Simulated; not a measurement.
Geometry relaxation, with input and output: Mo₂N (part 1 of 2)

System: Mo₂N (R-3m, 3 atoms in the cell).
Method: DFT PBEsol, scalar-relativistic, plane waves, PAW, no spin polarisation.

The structure derives from a Materials Project entry. It belongs to a series of runs on one base structure; here: relaxed again under DFT PBEsol, scalar-relativistic, plane waves, PAW.

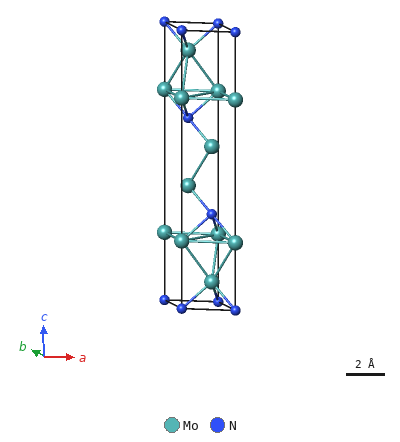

**Figure 1.** The structure as given in the input (ball-and-stick view of the cell 3 times as large as that of the calculation, set on its symmetry axes, seen slightly off an axis). Near neighbours in the crystal (not all of them lie inside the picture): Mo has 9 Mo at 2.83 to 2.90 Å and 3 N at 2.15 Å; N has 6 Mo at 2.15 Å.

Input file:
```yaml
crystal:
  lattice:
    - [1.449601826, 0.8369280045, 4.9777104898]
    - [-1.449601826, 0.8369280045, 4.9777104898]
    - [0.0, -1.6738560089, 4.9777104898]
  atoms:
    - { symbol: Mo, position: [0.2431468632, 0.2431468632, 0.2431468632] }
    - { symbol: Mo, position: [0.7568531368, 0.7568531368, 0.7568531368] }
    - { symbol: "N", position: [0.0, 0.0, 0.0] }
basis:
  ecutwfc: 420
kpoints:
  mp_grid: { grid: [18, 18, 18] }
hamiltonian:
  xc: pbesol
scf:
  occupations: { method: gaussian, width: 0.1 }
output:
  forces: true
  stress: true
  eigenvalues: true
  write_density: true
  write_potential: true
  elf: true
  volumetric_format: npy
relax:
  adjacent_minimum: "off"
  f_tol: 0.005
  max_steps: 50
  cell: { stress_tol: 0.05 }
```

Launch command:
```bash
dft run input.yaml --threads 1 --pin off --max-ram 2560MiB --backend cpu --events-out ev --progress --plain --runs-dir out
```

What the program printed:
```
basis.fft_grid_basis auto: the FFT boxes are laid along the combinations [[1, -1, 0], [0, 1, 0], [0, -1, 1]] of the cell's own vectors, 2.899, 5.252 and 2.899 Å long. The dense box has 20×36×20 points. Along the cell's own vectors, as sized, it would have 36×36×36, 3.24 times as many. Of the 12 symmetry operations that the crystal satisfies within crystal.symmetry.tolerance (time reversal apart; of a slab, those that keep its plane) the dense box along the cell's own vectors carries 12, and the one as laid loses 8 of those. basis.fft_grid_basis: typed keeps the cell's own vectors: state it where this run's energies or levels are differenced outside the engine with another run's, or held beside a run that keeps those vectors. Those combinations have planes normal to reciprocal vector 3, as the cell's own vectors have. Each planar average written beside output.write_density, output.write_potential has a row for each plane of the box: 20. The volumetric files lie along those combinations, not along the cell's own vectors: a cube or XSF file states them, and fields.json those of NumPy files.
Engine: dft, x86_64-unknown-linux-gnu
Pseudopotentials: kind: paw
Pseudopotential: Mo, paw, valence charge 14, recommended cutoff 420 eV (normal), Mo.paw
Pseudopotential: N, paw, valence charge 5, recommended cutoff 420 eV (normal), N.paw
Functional definition: PBEsol
  exchange = pbesol_x
  correlation = pbesol_c
Crystal: 3 atoms, lattice volume = 36.234 Å³
Basis set: ecut = 420 eV, 689 PW (Γ), FFT grids on a1−a2, a2, −a2+a3, exchange–correlation on 40×72×40 points (8 copies of the dense FFT grid, shifted against one another)
Bands: 21, of which v1, the nominal top of the filled ones, is band 17 counted from 1 (16 counted from 0)
Symmetry: 12 space group operations
Space group: R-3m (ITA 166), of the structure as read, at distance tolerance 3.3e-5 Å
k-points: 580 of 5832
Non-local potential: Mo, projectors of the file, l = 0: 3, l = 1: 2, l = 2: 2, l = 3: 1
Non-local potential: N, projectors of the file, l = 0: 2, l = 1: 2, l = 2: 1
PAW form: soft (Blöchl's): semilocal exchange-correlation on the pseudo side does not see the compensation charge
PAW frozen core: Mo, regenerated for the run's functional, and the local potential with it (the file was generated under x = pbe(κ = 0.804, μ = 0.2195149727645171), c = pbe(β = 0.06672455060314922))
PAW frozen core: N, regenerated for the run's functional, and the local potential with it (the file was generated under x = pbe(κ = 0.804, μ = 0.2195149727645171), c = pbe(β = 0.06672455060314922))
PAW one-centre angular grid: Mo, 590 points (default); XC on 64 Gauss nodes
PAW one-centre angular grid: N, 110 points (default); XC on 64 Gauss nodes
Initial density: superposition of atomic densities (neutral atoms: chi_scale 0, normalization atom), corrected by the library's trained network
Initial wavefunctions: pseudopotential atomic-orbital guess
Functional: x = pbesol(κ = 0.804, μ = 0.12345679012345678), c = pbesol(β = 0.046)
SCF iter   1: F=—  HF=-10174.547501 eV  |F-HF|=—  |Δ(HF+E_count)|=         —  Δρ=2.30e-2  dr2=2.21e-1  ethr=1.77e-3  ⟨swp⟩=5.1  Hψ=54469  notcnv=0
preconditioner: auto → Kerker (q_TF=auto, 2.686 Å⁻¹)  [metal: Δε(μ)=0.001 eV  Ē_g=7.267 eV  σ=0.100 eV  W_gap=0.01  n_scr=16 (ndim 8)  ℏωp=25.4 eV  f_vac=0.000  D(μ)=1.74/eV (n_scr^D=16)]
SCF iter   2: F=—  HF=-10174.513873 eV  |F-HF|=—  |Δ(HF+E_count)|=   3.36e-2  Δρ=9.33e-3  dr2=4.13e-2  ethr=6.69e-4  ⟨swp⟩=1.6  Hψ=17364  notcnv=0  defer=100
SCF iter   3: F=—  HF=-10174.506853 eV  |F-HF|=—  |Δ(HF+E_count)|=   7.02e-3  Δρ=1.95e-3  dr2=1.83e-3  ethr=1.25e-4  ⟨swp⟩=2.0  Hψ=15085  notcnv=0  defer=100
SCF iter   4: F=—  HF=-10174.506365 eV  |F-HF|=—  |Δ(HF+E_count)|=   4.88e-4  Δρ=2.97e-4  dr2=3.92e-5  ethr=5.55e-6  ⟨swp⟩=2.0  Hψ=15808  notcnv=0  defer=100
SCF iter   5: F=—  HF=-10174.506364 eV  |F-HF|=—  |Δ(HF+E_count)|=   5.90e-7  Δρ=5.65e-5  dr2=2.13e-6  ethr=1.19e-7  ⟨swp⟩=2.0  Hψ=16530  notcnv=0  defer=109
SCF iter   6: F=-10174.506364 eV  HF=-10174.506364 eV  |F-HF|=3.18e-8  |Δ(HF+E_count)|=   3.73e-7  Δρ=1.33e-5  dr2=7.20e-8  ethr=3.03e-10  ⟨swp⟩=7.9  Hψ=79066  notcnv=0
SCF 1 converged in 6 iterations: F = -10174.506364 eV  dr2 = 7.20e-8
  greatest PAW one-centre occupation: 0.999 electrons in one spin orbital (limit 2), on the Mo atom at site 1 (counted from 0), in its partial waves of l = 0
relax step   1: F+E_penalty+E_count = -10174.50636361 eV  Δ(F+E_penalty+E_count) = +0.000e0 eV  max|allowed force component| = 1.916e-1 eV/Å  Δτ_max = 0.0000 Å  P = -8.991 GPa  Ω = 36.234 Å³  (6 SCF iters, dr2 threshold 1.00e-7 eV, accepted)
Crystal: 3 atoms, lattice volume = 34.037 Å³
Basis set: ecut = 420 eV, 671 PW (Γ), FFT grids on a1−a2, a2, −a2+a3, exchange–correlation on 40×72×40 points (8 copies of the dense FFT grid, shifted against one another)
Initial density: handed on by an earlier stage of this run
Initial wavefunctions: those handed on with the density
iter 1 solved again at ethr=7.46e-5 eV; its pass at ethr=3.10e-3 eV (dr2=2.46e-2 eV) is discarded
SCF iter   1: F=—  HF=-10174.473768 eV  |F-HF|=—  |Δ(HF+E_count)|=         —  Δρ=8.30e-3  dr2=2.47e-2  ethr=7.46e-5  ⟨swp⟩=1.0  Hψ=78530  notcnv=0
preconditioner: auto → Kerker (q_TF=auto, 2.714 Å⁻¹)  [metal: Δε(μ)=0.004 eV  Ē_g=7.726 eV  σ=0.100 eV  W_gap=0.02  n_scr=16 (ndim 8)  ℏωp=26.2 eV  f_vac=0.000  D(μ)=1.71/eV (n_scr^D=16)]
SCF iter   2: F=—  HF=-10174.470932 eV  |F-HF|=—  |Δ(HF+E_count)|=   2.84e-3  Δρ=4.82e-3  dr2=1.15e-2  ethr=7.46e-5  ⟨swp⟩=1.0  Hψ=12180  notcnv=0
SCF iter   3: F=—  HF=-10174.468277 eV  |F-HF|=—  |Δ(HF+E_count)|=   2.66e-3  Δρ=7.81e-4  dr2=5.18e-4  ethr=3.50e-5  ⟨swp⟩=2.0  Hψ=15730  notcnv=0
SCF iter   4: F=—  HF=-10174.468131 eV  |F-HF|=—  |Δ(HF+E_count)|=   1.45e-4  Δρ=2.68e-4  dr2=3.15e-5  ethr=1.57e-6  ⟨swp⟩=2.0  Hψ=16296  notcnv=0
SCF iter   5: F=—  HF=-10174.468130 eV  |F-HF|=—  |Δ(HF+E_count)|=   1.70e-6  Δρ=4.57e-5  dr2=6.59e-7  ethr=9.56e-8  ⟨swp⟩=2.0  Hψ=15816  notcnv=0
SCF iter   6: F=-10174.468129 eV  HF=-10174.468129 eV  |F-HF|=4.89e-9  |Δ(HF+E_count)|=   1.27e-7  Δρ=6.01e-6  dr2=1.10e-8  ethr=9.09e-10  ⟨swp⟩=9.1  Hψ=80701  notcnv=0
SCF 2 converged in 6 iterations: F = -10174.468129 eV  dr2 = 1.10e-8
relax step   2: F+E_penalty+E_count = -10174.46812947 eV  Δ(F+E_penalty+E_count) = +3.823e-2 eV  max|allowed force component| = 1.012e0 eV/Å  Δτ_max = 0.0298 Å  P = +11.449 GPa  Ω = 34.037 Å³  energy of the carried Pulay correction = +3.780e-3 eV  (6 SCF iters, dr2 threshold 3.00e-7 eV, rejected (line search))
Crystal: 3 atoms, lattice volume = 35.328 Å³
Basis set: ecut = 420 eV, 683 PW (Γ), FFT grids on a1−a2, a2, −a2+a3, exchange–correlation on 40×72×40 points (8 copies of the dense FFT grid, shifted against one another)
iter 1 solved again at ethr=5.01e-5 eV; its pass at ethr=3.10e-3 eV (dr2=1.65e-2 eV) is discarded
SCF iter   1: F=—  HF=-10174.539651 eV  |F-HF|=—  |Δ(HF+E_count)|=         —  Δρ=6.25e-3  dr2=1.67e-2  ethr=5.01e-5  ⟨swp⟩=1.0  Hψ=71514  notcnv=0
preconditioner: auto → Kerker (q_TF=auto, 2.697 Å⁻¹)  [metal: Δε(μ)=0.003 eV  Ē_g=7.538 eV  σ=0.100 eV  W_gap=0.02  n_scr=16 (ndim 8)  ℏωp=25.8 eV  f_vac=0.000  D(μ)=1.76/eV (n_scr^D=16)]
SCF iter   2: F=—  HF=-10174.538227 eV  |F-HF|=—  |Δ(HF+E_count)|=   1.42e-3  Δρ=3.76e-3  dr2=7.83e-3  ethr=5.01e-5  ⟨swp⟩=1.0  Hψ=12180  notcnv=0
SCF iter   3: F=—  HF=-10174.536575 eV  |F-HF|=—  |Δ(HF+E_count)|=   1.65e-3  Δρ=6.05e-4  dr2=1.94e-4  ethr=2.37e-5  ⟨swp⟩=2.0  Hψ=15369  notcnv=0
SCF iter   4: F=—  HF=-10174.536537 eV  |F-HF|=—  |Δ(HF+E_count)|=   3.85e-5  Δρ=1.62e-4  dr2=5.45e-6  ethr=5.89e-7  ⟨swp⟩=2.0  Hψ=16181  notcnv=0
SCF iter   5: F=—  HF=-10174.536542 eV  |F-HF|=—  |Δ(HF+E_count)|=   5.90e-6  Δρ=3.61e-5  dr2=4.27e-7  ethr=1.65e-8  ⟨swp⟩=2.0  Hψ=16068  notcnv=0
SCF iter   6: F=—  HF=-10174.536542 eV  |F-HF|=—  |Δ(HF+E_count)|=   1.30e-7  Δρ=7.10e-6  dr2=1.71e-8  ethr=1.29e-9  ⟨swp⟩=2.5  Hψ=16384  notcnv=0
SCF iter   7: F=—  HF=-10174.536542 eV  |F-HF|=—  |Δ(HF+E_count)|=   3.77e-9  Δρ=1.11e-6  dr2=3.11e-10  ethr=5.19e-11  ⟨swp⟩=2.8  Hψ=20852  notcnv=0
SCF iter   8: F=-10174.536542 eV  HF=-10174.536542 eV  |F-HF|=5.46e-12  |Δ(HF+E_count)|=  2.73e-11  Δρ=2.37e-7  dr2=1.49e-11  ethr=1.00e-12  ⟨swp⟩=6.0  Hψ=54193  notcnv=0
SCF 3 converged in 8 iterations: F = -10174.536542 eV  dr2 = 1.49e-11
relax step   3: F+E_penalty+E_count = -10174.53654227 eV  Δ(F+E_penalty+E_count) = -3.018e-2 eV  max|allowed force component| = 7.596e-2 eV/Å  Δτ_max = 0.0002 Å  P = -0.933 GPa  Ω = 35.328 Å³  energy of the carried Pulay correction = +1.531e-3 eV  (8 SCF iters, accepted)
Crystal: 3 atoms, lattice volume = 35.234 Å³
iter 1 solved again at ethr=4.92e-7 eV; its pass at ethr=3.10e-3 eV (dr2=1.62e-4 eV) is discarded
SCF iter   1: F=—  HF=-10174.537116 eV  |F-HF|=—  |Δ(HF+E_count)|=         —  Δρ=6.15e-4  dr2=1.30e-4  ethr=4.92e-7  ⟨swp⟩=2.5  Hψ=68435  notcnv=0
preconditioner: auto → Kerker (q_TF=auto, 2.699 Å⁻¹)  [metal: Δε(μ)=0.004 eV  Ē_g=7.551 eV  σ=0.100 eV  W_gap=0.02  n_scr=16 (ndim 8)  ℏωp=25.8 eV  f_vac=0.000  D(μ)=1.75/eV (n_scr^D=16)]
SCF iter   2: F=—  HF=-10174.537103 eV  |F-HF|=—  |Δ(HF+E_count)|=   1.38e-5  Δρ=2.44e-4  dr2=2.02e-5  ethr=3.95e-7  ⟨swp⟩=2.0  Hψ=14163  notcnv=0
SCF iter   3: F=—  HF=-10174.537099 eV  |F-HF|=—  |Δ(HF+E_count)|=   3.79e-6  Δρ=4.87e-5  dr2=4.56e-7  ethr=6.12e-8  ⟨swp⟩=2.0  Hψ=14700  notcnv=0
iter 4 did not close the SCF: its close was put off for the readings that it lacked (scf_convergence_deferred on its scf_iter line)
SCF iter   4: F=-10174.537099 eV  HF=-10174.537099 eV  |F-HF|=2.29e-9  |Δ(HF+E_count)|=   6.79e-8  Δρ=5.32e-6  dr2=5.73e-9  ethr=1.38e-9  ⟨swp⟩=2.1  Hψ=14436  notcnv=0
iter 5 did not close the SCF: its close was put off for the readings that it lacked (scf_convergence_deferred on its scf_iter line)
SCF iter   5: F=-10174.537099 eV  HF=-10174.537099 eV  |F-HF|=3.09e-10  |Δ(HF+E_count)|=   1.03e-9  Δρ=1.09e-6  dr2=4.47e-10  ethr=1.74e-11  ⟨swp⟩=2.0  Hψ=16928  notcnv=0
SCF iter   6: F=-10174.537099 eV  HF=-10174.537099 eV  |F-HF|=3.64e-12  |Δ(HF+E_count)|=  9.09e-11  Δρ=1.59e-7  dr2=7.48e-12  ethr=1.35e-12  ⟨swp⟩=4.1  Hψ=58854  notcnv=0
SCF 4 converged in 6 iterations: F = -10174.537099 eV  dr2 = 7.48e-12
relax step   4: F+E_penalty+E_count = -10174.53709874 eV  Δ(F+E_penalty+E_count) = -5.565e-4 eV  max|allowed force component| = 9.399e-3 eV/Å  Δτ_max = 0.0016 Å  P = +0.042 GPa  Ω = 35.234 Å³  energy of the carried Pulay correction = +1.692e-3 eV  (6 SCF iters, dr2 threshold 3.00e-7 eV, accepted)
Crystal: 3 atoms, lattice volume = 35.240 Å³
iter 1 solved again at ethr=6.08e-9 eV; its pass at ethr=3.10e-3 eV (dr2=2.01e-6 eV) is discarded
SCF iter   1: F=—  HF=-10174.537085 eV  |F-HF|=—  |Δ(HF+E_count)|=         —  Δρ=6.47e-5  dr2=1.77e-6  ethr=6.08e-9  ⟨swp⟩=2.4  Hψ=68290  notcnv=0
preconditioner: auto → Kerker (q_TF=auto, 2.699 Å⁻¹)  [metal: Δε(μ)=0.002 eV  Ē_g=7.549 eV  σ=0.100 eV  W_gap=0.01  n_scr=16 (ndim 8)  ℏωp=25.8 eV  f_vac=0.000  D(μ)=1.75/eV (n_scr^D=16)]
SCF iter   2: F=—  HF=-10174.537093 eV  |F-HF|=—  |Δ(HF+E_count)|=   7.70e-6  Δρ=3.56e-5  dr2=6.22e-7  ethr=5.35e-9  ⟨swp⟩=1.3  Hψ=12334  notcnv=0
SCF iter   3: F=—  HF=-10174.537093 eV  |F-HF|=—  |Δ(HF+E_count)|=   1.30e-7  Δρ=7.85e-6  dr2=7.04e-8  ethr=1.88e-9  ⟨swp⟩=2.0  Hψ=14655  notcnv=0
iter 4 did not close the SCF: its close was put off for the readings that it lacked (scf_convergence_deferred on its scf_iter line)
SCF iter   4: F=-10174.537093 eV  HF=-10174.537093 eV  |F-HF|=2.82e-9  |Δ(HF+E_count)|=   1.60e-8  Δρ=3.19e-6  dr2=4.05e-9  ethr=2.13e-10  ⟨swp⟩=2.0  Hψ=15405  notcnv=0
iter 5 did not close the SCF: its close was put off for the readings that it lacked (scf_convergence_deferred on its scf_iter line)
SCF iter   5: F=-10174.537093 eV  HF=-10174.537093 eV  |F-HF|=3.64e-11  |Δ(HF+E_count)|=   1.01e-9  Δρ=5.27e-7  dr2=8.23e-11  ethr=1.23e-11  ⟨swp⟩=2.0  Hψ=17168  notcnv=0
SCF iter   6: F=-10174.537093 eV  HF=-10174.537093 eV  |F-HF|=1.27e-11  |Δ(HF+E_count)|=  1.64e-11  Δρ=1.26e-7  dr2=1.43e-11  ethr=1.00e-12  ⟨swp⟩=4.6  Hψ=51983  notcnv=0
SCF 5 converged in 6 iterations: F = -10174.537093 eV  dr2 = 1.43e-11
relax step   5: F+E_penalty+E_count = -10174.53709256 eV  Δ(F+E_penalty+E_count) = +6.179e-6 eV  max|allowed force component| = 3.982e-4 eV/Å  Δτ_max = 0.0003 Å  P = -0.001 GPa  Ω = 35.240 Å³  energy of the carried Pulay correction = +1.682e-3 eV  (6 SCF iters, accepted)
Initial wavefunctions: pseudopotential atomic-orbital guess (no wavefunctions were taken with the density)
iter 1 solved again at ethr=6.16e-8 eV; its pass at ethr=3.10e-3 eV (dr2=2.03e-5 eV) is discarded
SCF iter   1: F=—  HF=-10174.535593 eV  |F-HF|=—  |Δ(HF+E_count)|=         —  Δρ=1.16e-4  dr2=8.20e-7  ethr=6.16e-8  ⟨swp⟩=3.1  Hψ=84706  notcnv=0
SCF iter   2: F=—  HF=-10174.535601 eV  |F-HF|=—  |Δ(HF+E_count)|=   8.19e-6  Δρ=5.92e-5  dr2=1.50e-7  ethr=2.48e-9  ⟨swp⟩=2.0  Hψ=15673  notcnv=0
SCF iter   3: F=—  HF=-10174.535601 eV  |F-HF|=—  |Δ(HF+E_count)|=   1.72e-7  Δρ=9.44e-6  dr2=6.41e-9  ethr=4.54e-10  ⟨swp⟩=2.0  Hψ=14801  notcnv=0
SCF iter   4: F=—  HF=-10174.535601 eV  |F-HF|=—  |Δ(HF+E_count)|=   4.20e-9  Δρ=4.14e-7  dr2=6.75e-11  ethr=1.94e-11  ⟨swp⟩=2.2  Hψ=15708  notcnv=0
iter 5 did not close the SCF: its close was put off for the readings that it lacked (scf_convergence_deferred on its scf_iter line)
SCF iter   5: F=-10174.535601 eV  HF=-10174.535601 eV  |F-HF|=1.82e-12  |Δ(HF+E_count)|=  1.09e-11  Δρ=8.98e-8  dr2=3.26e-12  ethr=1.00e-12  ⟨swp⟩=1.1  Hψ=12300  notcnv=0
iter 6 did not close the SCF: its close was put off for the readings that it lacked (scf_convergence_deferred on its scf_iter line)
SCF iter   6: F=-10174.535601 eV  HF=-10174.535601 eV  |F-HF|=3.64e-12  |Δ(HF+E_count)|=  1.82e-12  Δρ=4.42e-8  dr2=1.34e-12  ethr=1.00e-12  ⟨swp⟩=1.0  Hψ=12180  notcnv=0
iter 7 did not close the SCF: its close was put off for the readings that it lacked (scf_convergence_deferred on its scf_iter line)
SCF iter   7: F=-10174.535601 eV  HF=-10174.535601 eV  |F-HF|=1.82e-12  |Δ(HF+E_count)|=    0.00e0  Δρ=2.72e-8  dr2=3.04e-13  ethr=1.00e-12  ⟨swp⟩=1.0  Hψ=12180  notcnv=0
iter 8 did not close the SCF: its close was put off for the readings that it lacked (scf_convergence_deferred on its scf_iter line)
SCF iter   8: F=-10174.535601 eV  HF=-10174.535601 eV  |F-HF|=0.00e0  |Δ(HF+E_count)|=  1.82e-12  Δρ=7.53e-9  dr2=3.50e-14  ethr=1.00e-12  ⟨swp⟩=1.0  Hψ=12180  notcnv=0
SCF iter   9: F=-10174.535601 eV  HF=-10174.535601 eV  |F-HF|=0.00e0  |Δ(HF+E_count)|=  1.82e-12  Δρ=1.65e-9  dr2=8.16e-16  ethr=1.00e-12  ⟨swp⟩=2.7  Hψ=32201  notcnv=0
SCF 6 converged in 9 iterations: F = -10174.535601 eV  dr2 = 8.16e-16
relax step   6: F+E_penalty+E_count = -10174.53560089 eV  Δ(F+E_penalty+E_count) = +1.492e-3 eV  max|allowed force component| = 4.243e-4 eV/Å  Δτ_max = 0.0000 Å  P = -0.060 GPa  Ω = 35.240 Å³  stress off target by 6.81e-2 GPa  SCF on the basis re-selected at this cell (its energy is not comparable with the rows above)  (9 SCF iters)
basis re-selected at this cell: Δ(F+E_penalty+E_count) = +1.492e-3 eV, ΔP = -0.059 GPa vs the last step (what re-selecting the basis moved, of the pressure what is left beyond the Pulay correction that the steps carried, after the strain that the cell walked since its last selection, with what the two solves' SCF thresholds leave and, on support functions, any second-order correction that the steps lacked; it is no measure of the basis error at this ecutwfc). This SCF's stress stands 6.81e-2 GPa from its target on what of the cell is left free (relax.cell.stress_tol is 5.00e-2 GPa) and its largest allowed force component is 4.24e-4 eV/Å (relax.f_tol is 5.00e-3 eV/Å): not within both, so this SCF does not close the relaxation
Crystal: 3 atoms, lattice volume = 35.233 Å³
iter 1 solved again at ethr=5.56e-10 eV; its pass at ethr=3.10e-3 eV (dr2=1.84e-7 eV) is discarded
```

Time and hardware: the PBEsol cell relaxation behind this (3 atoms in its input) took 4.5 min of wall time on one thread of Intel Xeon at 2.7 GHz, with a peak memory of 0.68 GiB. The host was shared, and the program was a development build.
